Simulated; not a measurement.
GaCo4

Input file:

```
crystal:
  lattice:
    - [1.2926790642, 0.7463286057, 10.0404440539]
    - [-1.2926790642, 0.7463286057, 10.0404440539]
    - [0.0, -1.4926572114, 10.0404440539]
  atoms:
    - { symbol: Ga, position: [0.0, 0.0, 0.0] }
    - { symbol: Co, position: [0.597937, 0.597937, 0.597937], spin: 2.0 }
    - { symbol: Co, position: [0.200188, 0.200188, 0.200188], spin: 2.0 }
    - { symbol: Co, position: [0.799812, 0.799812, 0.799812], spin: 2.0 }
    - { symbol: Co, position: [0.402063, 0.402063, 0.402063], spin: 2.0 }
hamiltonian:
  xc: pbe
  pseudopotentials: { kind: paw }
magnetization:
  spin_polarized: true
kpoints:
  mp_grid: { grid: [12, 12, 12] }
scf:
  occupations: { method: fermi_dirac, width: 0.05 }
output:
  forces: true
  stress: true
  eigenvalues: true
  write_density: true
  write_potential: true
  elf: true
  volumetric_format: npy
```

Command:

```sh
dft run input.yaml --threads 2 --pin off --max-ram 5120MiB --backend cpu --events-out ev --progress --plain --runs-dir out
```

Below, planes, directions and counts refer to the conventional cell (a = 2.59 Å, b = 2.59 Å, c = 30.12 Å, α = 90.00°, β = 90.00°, γ = 120.00°).

Space group R-3m; a structure from a database of computed crystals, not necessarily the ambient phase; spin-polarised.

These are results of an electronic-structure code, Kohn-Sham DFT of a periodic cell, PBE, built-in PAW, not measurements.

The density is the valence pseudo-density of a PAW calculation; it isn't the true density close to the nuclei.

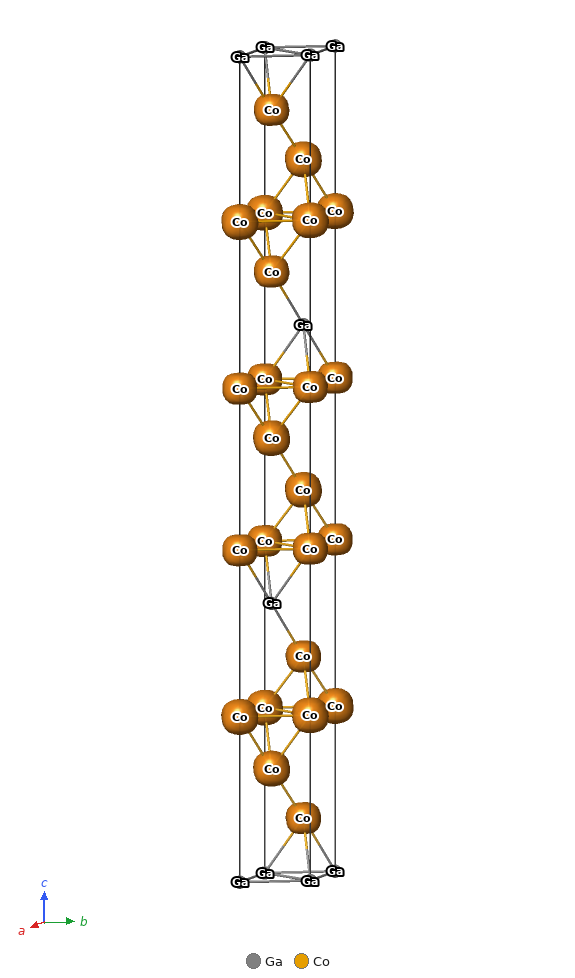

Figure 1. Isosurface of the magnetisation density (up minus down) at +0.3 e/Å³ (orange), seen slightly off an axis. Sticks mark near contacts.

Describe the spin distribution.

The spin density sits on Co: +1.8 μB (×6) and +1.5 μB (×6) in one cell of 15 atoms: parallel moments (a ferromagnetic arrangement) in this solution. The cell of the calculation (5 atoms) carries 6.2 μB of net spin moment.

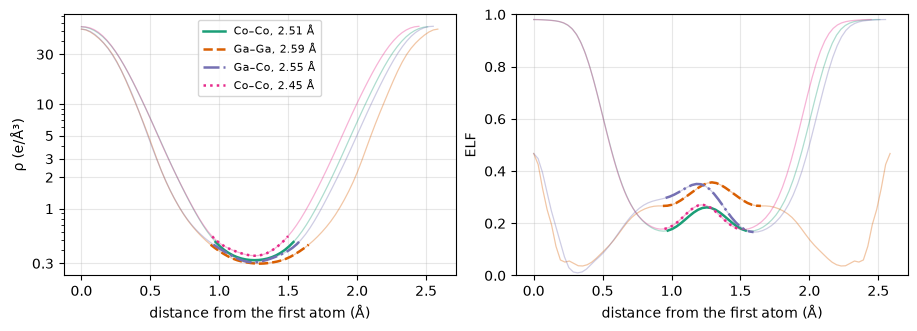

Figure 2. Valence electron density and electron localisation function along straight lines between neighbouring atoms. Thin, pale parts lie inside the atomic spheres.

What can be read from the curves?

Co–Co (2.51 Å): ρ is about 0.32 e/Å³ halfway; the ELF is about 0.25 at the midpoint (no shared electron pair shows on this line).
Ga–Ga (2.59 Å): the density is about 0.3 e/Å³ at the midpoint; the ELF is about 0.35 at the midpoint.
Ga–Co (2.55 Å): the density is about 0.31 e/Å³ at the midpoint; the ELF is about 0.35 at the midpoint.
Co–Co (2.45 Å): ρ is about 0.36 e/Å³ halfway; the ELF is about 0.25 at the midpoint; no shared electron pair shows on this line.

Does the calculation give a band gap?

It is metallic or semimetallic at this level of theory: no gap opens.

The PBE single point behind this (5 atoms in its input) took 2.5 min on 2 threads of Intel Xeon at 2.5 GHz (Skylake/Cascade Lake), with a peak memory of 1.1 GiB. The host was shared with other jobs. The program was a development build.
